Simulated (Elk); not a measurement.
Program: Elk.

```
tasks
  0
  110
  115

xctype
  20

rgkmax
  8.0

gmaxvr
  16.0

lmaxapw
  10

lmaxo
  8

lmaxi
  3

nrmtscf
  2.0

nempty
  8

epspot
  1e-06

epsengy
  1e-05

maxscl
  120

hmaxvr
  6.0

swidth
  0.002

solscf
  1000

tforce
  .true.

sppath
  './'

avec
  6.62774126028 0.00000000000 0.00000000000
  0.00000000000 6.62774126028 0.00000000000
  0.00000000000 0.00000000000 8.31479494835

atoms
  2
  'Yb.in'
  1
  0.500000000000 0.500000000000 0.500000000000   0.000 0.000 0.000
  'Sn.in'
  1
  0.000000000000 0.000000000000 0.000000000000   0.000 0.000 0.000

ngridk
  9 9 8
```

System: YbSn (P4/mmm, 2 atoms in the cell).
Method: Elk 11.2.3, patched build, DFT, PBE, all-electron APW+lo, non-relativistic limit (speed of light scaled up); R·Gmax 8, smearing of 0.054 eV, 9×9×8 k-mesh.

**What does the convergence history look like?**

Not converged after 120 loops. The potential change stalls around 10⁻⁶ from about step 15 on.

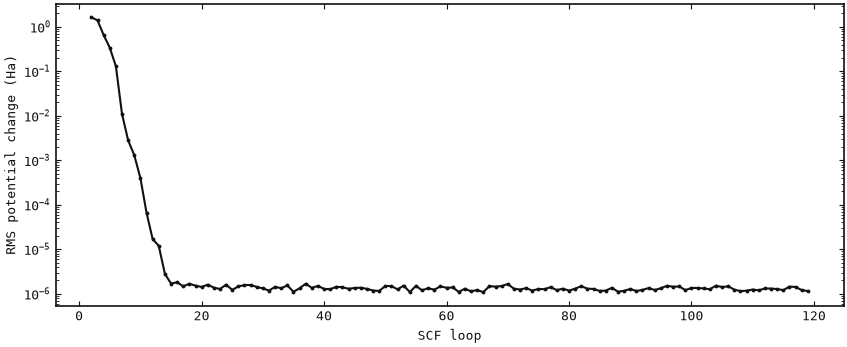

SCF loops of a calculation: RMS potential change. The target for the potential change is 10⁻⁶ Ha, and the program also tests an averaged energy change.

The Elk run behind this (2 atoms in its input) lasted 22 min of wall time on one thread (processor not recorded).
